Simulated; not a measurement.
# CH3F on BN (001), part 2 of 4

This session takes BN and sets out to adsorb CH3F from several starts and take the binding apart.

DFT PBE+D3(BJ), scalar-relativistic, plane waves, PAW.

## (3) CH3F, tilted, over a bridge (N-B) site

input.yaml

```yaml
crystal:
  lattice:
    - [7.5193142762, 0.0, 0.0]
    - [-3.7596571381, 6.5119171822, 0.0]
    - [0.0, 0.0, 23.1068240696]
  atoms:
    - { symbol: B, position: [0.2222222222, 0.1111111111, 0.3462180686] }
    - { symbol: B, position: [0.2222222222, 0.4444444444, 0.3462180686] }
    - { symbol: B, position: [0.2222222222, 0.7777777778, 0.3462180686] }
    - { symbol: B, position: [0.5555555556, 0.1111111111, 0.3462180686] }
    - { symbol: B, position: [0.5555555556, 0.4444444444, 0.3462180686] }
    - { symbol: B, position: [0.5555555556, 0.7777777778, 0.3462180686] }
    - { symbol: B, position: [0.8888888889, 0.1111111111, 0.3462180686] }
    - { symbol: B, position: [0.8888888889, 0.4444444444, 0.3462180686] }
    - { symbol: B, position: [0.8888888889, 0.7777777778, 0.3462180686] }
    - { symbol: "N", position: [0.1111111111, 0.2222222222, 0.3462180686] }
    - { symbol: "N", position: [0.1111111111, 0.5555555556, 0.3462180686] }
    - { symbol: "N", position: [0.1111111111, 0.8888888889, 0.3462180686] }
    - { symbol: "N", position: [0.4444444444, 0.2222222222, 0.3462180686] }
    - { symbol: "N", position: [0.4444444444, 0.5555555556, 0.3462180686] }
    - { symbol: "N", position: [0.4444444444, 0.8888888889, 0.3462180686] }
    - { symbol: "N", position: [0.7777777778, 0.2222222222, 0.3462180686] }
    - { symbol: "N", position: [0.7777777778, 0.5555555556, 0.3462180686] }
    - { symbol: "N", position: [0.7777777778, 0.8888888889, 0.3462180686] }
    - { symbol: B, position: [0.1111111111, 0.2222222222, 0.4923093756] }
    - { symbol: B, position: [0.1111111111, 0.5555555556, 0.4923093756] }
    - { symbol: B, position: [0.1111111111, 0.8888888889, 0.4923093756] }
    - { symbol: B, position: [0.4444444444, 0.2222222222, 0.4923093756] }
    - { symbol: B, position: [0.4444444444, 0.5555555556, 0.4923093756] }
    - { symbol: B, position: [0.4444444444, 0.8888888889, 0.4923093756] }
    - { symbol: B, position: [0.7777777778, 0.2222222222, 0.4923093756] }
    - { symbol: B, position: [0.7777777778, 0.5555555556, 0.4923093756] }
    - { symbol: B, position: [0.7777777778, 0.8888888889, 0.4923093756] }
    - { symbol: "N", position: [0.2222222222, 0.1111111111, 0.492414003] }
    - { symbol: "N", position: [0.2222222222, 0.4444444444, 0.492414003] }
    - { symbol: "N", position: [0.2222222222, 0.7777777778, 0.492414003] }
    - { symbol: "N", position: [0.5555555556, 0.1111111111, 0.492414003] }
    - { symbol: "N", position: [0.5555555556, 0.4444444444, 0.492414003] }
    - { symbol: "N", position: [0.5555555556, 0.7777777778, 0.492414003] }
    - { symbol: "N", position: [0.8888888889, 0.1111111111, 0.492414003] }
    - { symbol: "N", position: [0.8888888889, 0.4444444444, 0.492414003] }
    - { symbol: "N", position: [0.8888888889, 0.7777777778, 0.492414003] }
    - { symbol: C, position: [0.4994339708, -0.0876636005, 0.6241456503] }
    - { symbol: F, position: [0.6888827674, -0.0738289512, 0.6297500553] }
    - { symbol: H, position: [0.5, 0.0, 0.5854601089] }
    - { symbol: H, position: [0.378932255, -0.2510924735, 0.6191904042] }
    - { symbol: H, position: [0.467239223, -0.0229831514, 0.6632899307] }
    - { symbol: C, position: [0.8995267215, 0.4417354529, 0.6241456503] }
    - { symbol: F, position: [0.82503084, 0.2333178328, 0.6297500553] }
    - { symbol: H, position: [1.0, 0.5, 0.5854601089] }
    - { symbol: H, position: [0.7692105118, 0.4703828092, 0.6191904042] }
    - { symbol: H, position: [0.9892193415, 0.5222028024, 0.6632899307] }
basis:
  ecutwfc: 420
kpoints:
  mp_grid: { grid: [3, 3, 1] }
hamiltonian:
  xc: pbe
  dispersion: d3bj
scf:
  occupations: { method: gaussian, width: 0.05 }
output:
  forces: true
  eigenvalues: true
  write_density: true
  write_potential: true
  elf: true
  volumetric_format: npy
relax:
  adjacent_minimum: "off"
  f_tol: 0.04
  max_steps: 100
  constraints:
    - { sites: [0, 1, 2, 3, 4, 5, 6, 7, 8, 9, 10, 11, 12, 13, 14, 15, 16, 17] }
efield:
  axis: 3
  dipole_correction: true
  ramp_width: 0.04
```

Started as:

```sh
$ dft run input.yaml --threads 4 --pin off --max-ram 12288MiB --backend cpu --events-out ev --progress --plain --runs-dir out
```

What it wrote:

```text
Warning: RAYON_NUM_THREADS=4 ignored (pool sized by the plan → 4); use --threads N
[... 12 set-up lines as earlier in the session ...]
Crystal: 46 atoms, lattice volume = 1131.429 Å³
Basis set: ecut = 420 eV, 22133 PW (Γ), exchange–correlation on 108×108×320 points (8 copies of the dense FFT grid, shifted against one another)
Bands: 132, of which v1, the nominal top of the filled ones, is band 86 counted from 1 (85 counted from 0)
[... 2 set-up lines as earlier in the session ...]
k-points: 5 of 9 (time reversal used)
[... 14 set-up lines as earlier in the session ...]
SCF iter   1: F=—  HF=-11980.738744 eV  |F-HF|=—  |Δ(HF+E_count)|=         —  Δρ=2.28e-3  dr2=9.74e-2  ethr=1.77e-3  p=-0.001 e·Å  D=-2.25e-4 V/Å  ΔV_dip=0.01 eV  dr2_dipole=2.36e-3  V_vac-E_F(+/−)=3.35/3.34 eV  ⟨swp⟩=9.4  Hψ=3842  notcnv=0  defer=109
efield: sawtooth ramp at fractional position 0.9848 (placed from the atoms, in the widest stretch of the axis that holds none; the zero of the levels goes with the place), width 0.0400; the density the first Hamiltonian is built on has a dipole p = -0.001 e·Å; the dipole correction subtracts the counter field D = -2.25e-4 V/Å, which shifts the + side's vacuum level by +0.01 eV against the − side's; the planar-averaged density in the ramp window peaks in size at 8.6e-5 e/Å³
preconditioner: auto → Resta (q_TF=auto, 1.993 Å⁻¹)  ε∞=2.0  [insulator: Δε(μ)=4.495 eV  Ē_g=14.393 eV  σ=0.050 eV  W_gap=1.00  n_scr=152 (ndim 8)  ℏωp=14.3 eV  f_vac=0.623  D(μ)=0.00/eV (n_scr^D=0)  ε∞_Penn≈2.0  vacuum switching on, ρ_ref=1.5e-2 e/Å³]
SCF iter   2: F=—  HF=-11980.729253 eV  |F-HF|=—  |Δ(HF+E_count)|=   9.49e-3  Δρ=1.32e-3  dr2=1.23e-2  ethr=5.66e-5  p=-0.044 e·Å  D=-7.04e-3 V/Å  ΔV_dip=0.16 eV  dr2_dipole=2.58e-4  V_vac-E_F(+/−)=3.65/3.49 eV  ⟨swp⟩=2.0  Hψ=1225  notcnv=0  defer=192
SCF iter   3: F=—  HF=-11980.730259 eV  |F-HF|=—  |Δ(HF+E_count)|=   1.01e-3  Δρ=4.92e-4  dr2=2.60e-3  ethr=7.14e-6  p=-0.058 e·Å  D=-9.25e-3 V/Å  ΔV_dip=0.21 eV  dr2_dipole=4.88e-5  V_vac-E_F(+/−)=3.76/3.55 eV  ⟨swp⟩=2.0  Hψ=926  notcnv=0  defer=192
SCF iter   4: F=—  HF=-11980.730818 eV  |F-HF|=—  |Δ(HF+E_count)|=   5.59e-4  Δρ=1.80e-4  dr2=2.58e-4  ethr=1.51e-6  p=-0.066 e·Å  D=-1.06e-2 V/Å  ΔV_dip=0.24 eV  dr2_dipole=2.60e-6  V_vac-E_F(+/−)=3.82/3.58 eV  ⟨swp⟩=2.0  Hψ=1080  notcnv=0  defer=192
iter 5 did not close the SCF: its close was put off for the readings that it lacked (scf_convergence_deferred on its scf_iter line)
SCF iter   5: F=-11980.730849 eV  HF=-11980.730842 eV  |F-HF|=6.92e-6  |Δ(HF+E_count)|=   2.42e-5  Δρ=4.33e-5  dr2=1.29e-5  ethr=1.50e-7  p=-0.069 e·Å  D=-1.10e-2 V/Å  ΔV_dip=0.25 eV  dr2_dipole=4.45e-8  V_vac-E_F(+/−)=3.84/3.59 eV  ⟨swp⟩=2.0  Hψ=1178  notcnv=0  defer=195
SCF iter   6: F=-11980.730850 eV  HF=-11980.730851 eV  |F-HF|=8.91e-7  |Δ(HF+E_count)|=   8.32e-6  Δρ=1.78e-5  dr2=2.83e-6  ethr=7.51e-9  p=-0.069 e·Å  D=-1.11e-2 V/Å  ΔV_dip=0.26 eV  dr2_dipole=3.75e-15  V_vac-E_F(+/−)=3.84/3.59 eV  ⟨swp⟩=28.6  Hψ=7438  notcnv=0
SCF 1 converged in 6 iterations: F = -11980.730850 eV  dr2 = 2.83e-6
relax step   1: F+E_penalty+E_count = -11980.73084965 eV  Δ(F+E_penalty+E_count) = +0.000e0 eV  max|allowed force component| = 2.383e0 eV/Å  Δτ_max = 0.0000 Å  (6 SCF iters, dr2 threshold 4.00e-5 eV, accepted)
[... from here on, the SCF cycles and remarks between the steps are left out, and one step in 2 is shown ...]
relax step   2: F+E_penalty+E_count = -11981.32869709 eV  Δ(F+E_penalty+E_count) = -5.978e-1 eV  max|allowed force component| = 7.817e-1 eV/Å  Δτ_max = 0.1902 Å  (6 SCF iters, dr2 threshold 1.00e-4 eV, accepted)
relax step   4: F+E_penalty+E_count = -11981.60127365 eV  Δ(F+E_penalty+E_count) = -7.223e-2 eV  max|allowed force component| = 3.600e-1 eV/Å  Δτ_max = 0.2000 Å  (6 SCF iters, dr2 threshold 5.43e-6 eV, accepted)
relax step   6: F+E_penalty+E_count = -11981.68248588 eV  Δ(F+E_penalty+E_count) = -3.600e-2 eV  max|allowed force component| = 1.466e-1 eV/Å  Δτ_max = 0.2000 Å  (6 SCF iters, dr2 threshold 1.00e-4 eV, accepted)
relax step   8: F+E_penalty+E_count = -11981.71303975 eV  Δ(F+E_penalty+E_count) = -5.945e-3 eV  max|allowed force component| = 2.019e-1 eV/Å  Δτ_max = 0.1521 Å  (9 SCF iters, accepted)
relax step  10: F+E_penalty+E_count = -11981.72320024 eV  Δ(F+E_penalty+E_count) = -4.566e-3 eV  max|allowed force component| = 1.068e-1 eV/Å  Δτ_max = 0.0832 Å  (5 SCF iters, dr2 threshold 1.18e-5 eV, accepted)
relax step  12: F+E_penalty+E_count = -11981.73178815 eV  Δ(F+E_penalty+E_count) = -7.268e-3 eV  max|allowed force component| = 1.182e-1 eV/Å  Δτ_max = 0.0736 Å  (5 SCF iters, dr2 threshold 4.83e-5 eV, accepted)
relax step  14: F+E_penalty+E_count = -11981.73551061 eV  Δ(F+E_penalty+E_count) = +6.423e-4 eV  max|allowed force component| = 2.880e-1 eV/Å  Δτ_max = 0.1535 Å  (9 SCF iters, rejected (line search))
relax step  16: F+E_penalty+E_count = -11981.74172551 eV  Δ(F+E_penalty+E_count) = -1.967e-3 eV  max|allowed force component| = 1.310e-1 eV/Å  Δτ_max = 0.0982 Å  (7 SCF iters, accepted)
relax step  18: F+E_penalty+E_count = -11981.74467386 eV  Δ(F+E_penalty+E_count) = -1.336e-3 eV  max|allowed force component| = 5.525e-2 eV/Å  Δτ_max = 0.0492 Å  (5 SCF iters, dr2 threshold 9.13e-6 eV, accepted)
relax step  20: F+E_penalty+E_count = -11981.74582846 eV  Δ(F+E_penalty+E_count) = -3.627e-4 eV  max|allowed force component| = 6.849e-2 eV/Å  Δτ_max = 0.0469 Å  (8 SCF iters, accepted)
relax step  22: F+E_penalty+E_count = -11981.74609710 eV  Δ(F+E_penalty+E_count) = -5.818e-8 eV  max|allowed force component| = 3.292e-2 eV/Å  Δτ_max = 0.0000 Å  (3 SCF iters, accepted)
WARN: The output density's exchange-correlation potential varies sharply where the density is thin. Do not read a vacuum level from v_tot or v_xc, or from such a field of the output density. On a cell that repeats whose density bears no net charge and no dipole along the vacuum's axis use v_es (v_loc + v_h of the components); under efield.dipole_correction with no amplitude use v_es + v_field, which holds any external_charges[].barrier, or the levels of the report's work_function block, which leave it out; under a non-zero efield.amplitude the vacuum is tilted and has no level; on a cell that repeats and bears such a dipole with no correction it is tilted too, and efield.dipole_correction with no amplitude gives each side of its ramp a level where efield: is served; in a cell that repeats whose density bears a net charge (total_charge, or a fill off its count) it is curved and has none; of a slab under crystal.periodic whose density bears no net charge use v_es, which has a level on each side, short of where the two are joined; of another it falls or rises all the way out and has none; of a slab beside external_charges read slab_vacuum_level instead, which it has where they leave it neutral. The grid or the basis barely resolves most such structure, and the values can differ between equally converged runs; as a rule a tighter scf.convergence.dr2_threshold does not remove it. Where the density itself ripples (under the LDA too) a higher basis.ecutwfc lessens it. The files hold the spikes' plane waves up to the density's cutoff. Files: v_tot_of_output_density and the like, and their columns of v_z.tsv (output.write_potential); v_xc_of_output_density and the like, and their columns of v_comp_z.tsv (output.write_potential_components). Measured: with its Gaussian average of σ = 0.25 Å subtracted twice, the exchange-correlation potential is over 0.1 eV at 878 of the grid points where the equally averaged density (valence and model cores) is under 1e-3 e/Å³, and 0.652 eV at the most among them, at an averaged density of 9.3e-4 e/Å³. The input density's (outcome.potential() and, of a run that writes arrays, v_tot and v_xc) is over 0.1 eV, so measured, at 851 points of its own thin density, 0.651 eV at the most. See output.write_potential in the manual, Limitations
SCF converged after 3 iterations
Free energy (F): -11981.746097 eV
Harris-Foulkes:  -11981.746097 eV  (|F-HF|=8.62e-10)
Internal energy: -11981.746097 eV  (E = F + TS)
E sigma→0 (E₀):  -11981.746097 eV
Fermi energy:    -0.065087 eV
Dipole field:    D = 0.008283 V/Å  (p = 0.051788 e·Å, saw-weighted, corrected)
Work function:   Φ+ = 3.3823 eV   Φ− = 3.5737 eV
Levels:          The Fermi level and band energies are counted from a zero that moves with the ramp; work functions are not
--- Per-component energies (eV) ---
  E_band       = -1656.073590
  E_kinetic    = 3972.059705
  E_local      = -95727.494099  (includes V_loc(G=0)·N_el)
  E_nonlocal   = 1251.186666
  E_hartree    = 45927.127695
  E_xc         = -1966.048102
  E_vxc        = -2447.536571  (∫ρ·V_xc dr)
  E_paw        = -4325.118843  (= ΣΔE_a)
  E_vpaw       = -560.216740  (= ΣTr[D̂ρ^β])
  E_aug_tail   = -0.002524  (compensation charges beyond the density's cutoff)
  E_efield     = 0.000214  (sawtooth field / dipole correction)
  E_vefield    = 1.672173  (∫n·V_field dr)
  E_ewald      = 38890.799841
  E_disp       = -4.256652  (pairwise vdW)
  E_smearing   = -0.000000  (= −TS)
  E_closure    = -0.000000  (closes the sum)
  Σ components = -11981.746097   (vs F -11981.746097, Δ=0.00e0)
--- Forces (eV/Å), atoms counted from 1 ---
  atom   1  B     -0.00359050     0.00158861     0.02106134
  atom   2  B      0.00058698    -0.00056060     0.02397501
  atom   3  B     -0.00073195    -0.00289364     0.01844579
  atom   4  B      0.00185480     0.00141400     0.01828817
  atom   5  B     -0.00122387     0.00320405     0.02168435
  atom   6  B      0.00366856    -0.00185193     0.02431432
  atom   7  B      0.00153245    -0.00086167     0.02286435
  atom   8  B      0.00045125     0.00062863     0.02513429
  atom   9  B     -0.00312912    -0.00013876     0.02302133
  atom  10  N      0.00082643    -0.00069476    -0.02255703
  atom  11  N     -0.00017320     0.00233281    -0.02349328
  atom  12  N      0.00199525     0.00072385    -0.01959878
  atom  13  N      0.00063791    -0.00168745    -0.01887623
  atom  14  N      0.00018879     0.00001694    -0.02442747
  atom  15  N     -0.00245738     0.00170293    -0.01960481
  atom  16  N     -0.00214843    -0.00121895    -0.02242961
  atom  17  N     -0.00076408    -0.00003537    -0.02469540
  atom  18  N     -0.00031435     0.00031473    -0.02488388
  atom  19  B      0.00269327     0.00372466    -0.00170178
  atom  20  B      0.00146027     0.00124049     0.00258855
  atom  21  B      0.00313305    -0.00078981    -0.00015633
  atom  22  B     -0.00091306     0.00148639     0.00098225
  atom  23  B     -0.00113113    -0.00202727    -0.00135210
  atom  24  B     -0.00273922    -0.00238348     0.00103601
  atom  25  B     -0.00167736     0.00220262     0.00064314
  atom  26  B     -0.00079139    -0.00195426     0.00200806
  atom  27  B     -0.00026194    -0.00228211    -0.00272443
  atom  28  N     -0.00085980    -0.00053313     0.00063872
  atom  29  N      0.00036935    -0.00161085    -0.00047167
  atom  30  N     -0.00008219     0.00114234    -0.00130326
  atom  31  N      0.00147596     0.00009449    -0.00043971
  atom  32  N      0.00099749     0.00000142    -0.00051242
  atom  33  N      0.00191351     0.00170060     0.00173347
  atom  34  N     -0.00074144    -0.00094100     0.00206925
  atom  35  N     -0.00061782    -0.00149358    -0.00112381
  atom  36  N     -0.00134652     0.00132336     0.00080354
  atom  37  C      0.00557701    -0.00495653    -0.00048163
  atom  38  F     -0.00826961     0.00384163     0.00306546
  atom  39  H     -0.00285819    -0.00398109     0.00035700
  atom  40  H      0.00138784     0.00540054     0.00103447
  atom  41  H      0.00318595    -0.00064242    -0.00420144
  atom  42  C      0.02304202    -0.00428160    -0.01186058
  atom  43  F     -0.03291559     0.01785028     0.00752044
  atom  44  H     -0.00621692    -0.02263221     0.00865654
  atom  45  H      0.01254938     0.01077992     0.00187451
  atom  46  H      0.00641758    -0.00225155    -0.00677826
  max |Σ_I F_I| component: 1.26e-4 eV/Å
--- Band table (eV; the first three rows and the last of 5) ---
[... 4 lines left out ...]
--- Relaxed structure (22 steps of the walk, 21 accepted, 0 SCFs on fresh bases) ---
  F+E_penalty+E_count = -11981.74609710 eV   max|allowed force component| = 3.292e-2 eV/Å
  atoms:
    - { symbol: B, position: [0.2222222222, 0.11111111109999998, 0.3462180686] }
    - { symbol: B, position: [0.22222222219999996, 0.4444444443999999, 0.3462180686] }
    - { symbol: B, position: [0.2222222222, 0.7777777778, 0.3462180686] }
    - { symbol: B, position: [0.5555555556000001, 0.11111111109999998, 0.3462180686] }
    - { symbol: B, position: [0.5555555556, 0.4444444443999999, 0.3462180686] }
    - { symbol: B, position: [0.5555555556, 0.7777777778, 0.3462180686] }
    - { symbol: B, position: [0.8888888889, 0.11111111109999998, 0.3462180686] }
    - { symbol: B, position: [0.8888888889, 0.4444444443999999, 0.3462180686] }
    - { symbol: B, position: [0.8888888889, 0.7777777778, 0.3462180686] }
    - { symbol: N, position: [0.11111111109999998, 0.22222222219999996, 0.3462180686] }
    - { symbol: N, position: [0.11111111109999994, 0.5555555555999999, 0.3462180686] }
    - { symbol: N, position: [0.11111111109999988, 0.8888888888999997, 0.3462180686] }
    - { symbol: N, position: [0.4444444444, 0.22222222219999996, 0.3462180686] }
    - { symbol: N, position: [0.44444444439999997, 0.5555555555999999, 0.3462180686] }
    - { symbol: N, position: [0.44444444439999997, 0.8888888888999997, 0.3462180686] }
    - { symbol: N, position: [0.7777777778, 0.22222222219999996, 0.3462180686] }
    - { symbol: N, position: [0.7777777777999999, 0.5555555555999999, 0.3462180686] }
    - { symbol: N, position: [0.7777777777999999, 0.8888888888999997, 0.3462180686] }
    - { symbol: B, position: [0.110475210840819, 0.2231016326709754, 0.4915508719568122] }
    - { symbol: B, position: [0.11045933547391051, 0.5561188157064803, 0.4911222953977369] }
    - { symbol: B, position: [0.11045658042358869, 0.8897269265860885, 0.4912790625259525] }
    - { symbol: B, position: [0.4438302915169629, 0.22309859406537538, 0.4913437059871687] }
    - { symbol: B, position: [0.4438531445926484, 0.5563796348195924, 0.4911365245033171] }
    - { symbol: B, position: [0.4439086302378804, 0.8896191187113855, 0.49112262439323523] }
    - { symbol: B, position: [0.7774386821629666, 0.2231281012069772, 0.4910786698778607] }
    - { symbol: B, position: [0.7772260979600043, 0.5564015665358467, 0.49069298966711306] }
    - { symbol: B, position: [0.7771957068348099, 0.8896800973967293, 0.49116272255466054] }
    - { symbol: N, position: [0.22164477889105585, 0.11192592389363498, 0.491641896615717] }
    - { symbol: N, position: [0.2217109129024824, 0.44528144647869156, 0.49130162225609536] }
    - { symbol: N, position: [0.22161030613332497, 0.7785282258521885, 0.49156024101498996] }
    - { symbol: N, position: [0.5550261707130778, 0.1119468658847842, 0.49152853184081] }
    - { symbol: N, position: [0.555007485395494, 0.44524866286822834, 0.4911654257050234] }
    - { symbol: N, position: [0.5549419502757688, 0.7786126938104847, 0.49085298857909887] }
    - { symbol: N, position: [0.8882658997191002, 0.11186563587248266, 0.4913996401862536] }
    - { symbol: N, position: [0.8882821109678698, 0.4452816618284724, 0.49059156012352784] }
    - { symbol: N, position: [0.8883456798921976, 0.7785774205913493, 0.4909918949978488] }
    - { symbol: C, position: [0.5329756376818343, -0.1541462462134017, 0.6384177154980899] }
    - { symbol: F, position: [0.6530309577757817, -0.2484900774233248, 0.6344365615442532] }
    - { symbol: H, position: [0.6113883803335467, -0.007817756970834753, 0.6148937301174522] }
    - { symbol: H, position: [0.3818883114225873, -0.25732507239130414, 0.6193571436081651] }
    - { symbol: H, position: [0.5167407263723498, -0.12707309807585093, 0.6843119044919002] }
    - { symbol: C, position: [0.8758985582619059, 0.5153215001416492, 0.6367007475344195] }
    - { symbol: F, position: [0.9861357904729422, 0.41095662072172817, 0.6305191692463527] }
    - { symbol: H, position: [0.9596124476887553, 0.6640453117094262, 0.6145571743701186] }
    - { symbol: H, position: [0.7236046510193741, 0.42283886935147635, 0.617062946070052] }
    - { symbol: H, position: [0.8609396353487693, 0.5381125356569695, 0.6829638570964626] }
```

Wall time 11 min (4 threads of Arm Neoverse V2, shared host); peak memory 3.1 GiB.

The steps of the relaxation:

| step | E - E(step 1) (eV/cell) | largest force component (eV/Å) |
| --- | --- | --- |
| 1 | 0.0000 | 2.3829 |
| 2 | -0.5978 | 0.7817 |
| 3 | -0.7982 | 0.2400 |
| 4 | -0.8704 | 0.3600 |
| 5 | -0.9156 | 0.4955 |
| 6 | -0.9516 | 0.1466 |
| 7 | -0.9762 | 0.0991 |
| 8 | -0.9822 | 0.2019 |
| 9 | -0.9878 | 0.1480 |
| 10 | -0.9924 | 0.1068 |
| 11 | -0.9937 | 0.3047 |
| 12 | -1.0009 | 0.1182 |
| 13 | -1.0053 | 0.0997 |
| 14 | -1.0047 | 0.2880 |
| 15 | -1.0089 | 0.0388 |
| 16 | -1.0109 | 0.1310 |
| 17 | -1.0125 | 0.1119 |
| 18 | -1.0138 | 0.0552 |
| 19 | -1.0146 | 0.0559 |
| 20 | -1.0150 | 0.0685 |
| 21 | -1.0152 | 0.0328 |
| 22 | -1.0152 | 0.0329 |

Step 1 is the start. Step 14 was tried and not accepted.

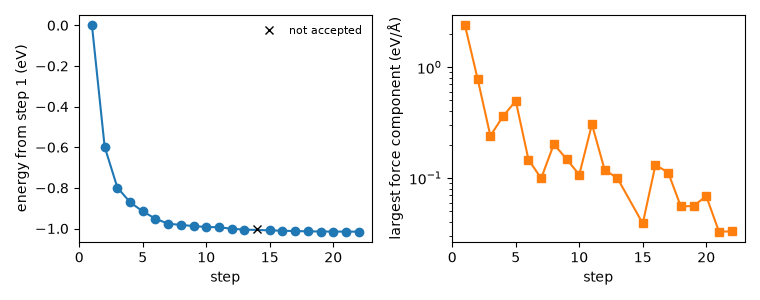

Energy and largest force along the relaxation.

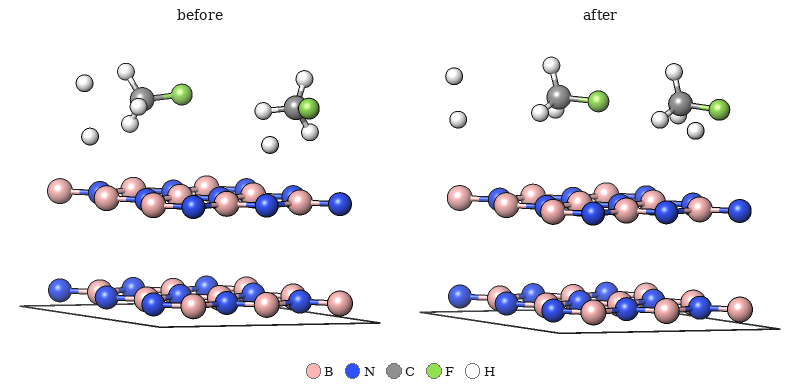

The structure before (left) and after (right) the relaxation, drawn at the same scale.

From the log: gap on the mesh 4.57 eV; ionisation potential 5.66 eV (top face), 5.86 eV (bottom face); electron affinity 1.10 eV (top face), 1.29 eV (bottom face); dipole along +c 0.052 e·Å per cell.

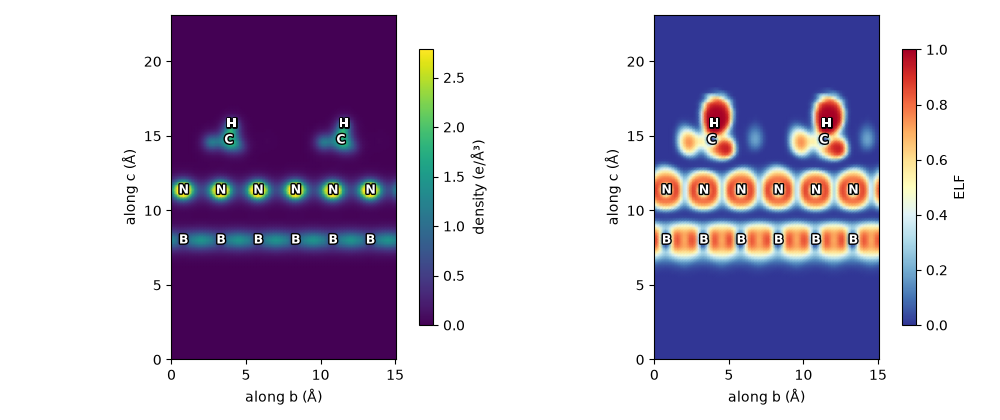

Density (left) and ELF (right) in a lattice plane of the grid's cell (edges 7.52 and 23.11 Å, at 0.876 of the third edge), which holds B and N and C and H. Only atoms in the plane are labelled; the density scale stops at 2.78 e/Å³. Both are smooth fields of the valence electrons: close to the nuclei they are not physical.

Maxima of ELF outside the ion cores: 1.00 at H; 0.94 on the B–N line, 0.6 Å from B; 0.92 on the N–B line, 0.7 Å from N.

[end of part 2 of 4]
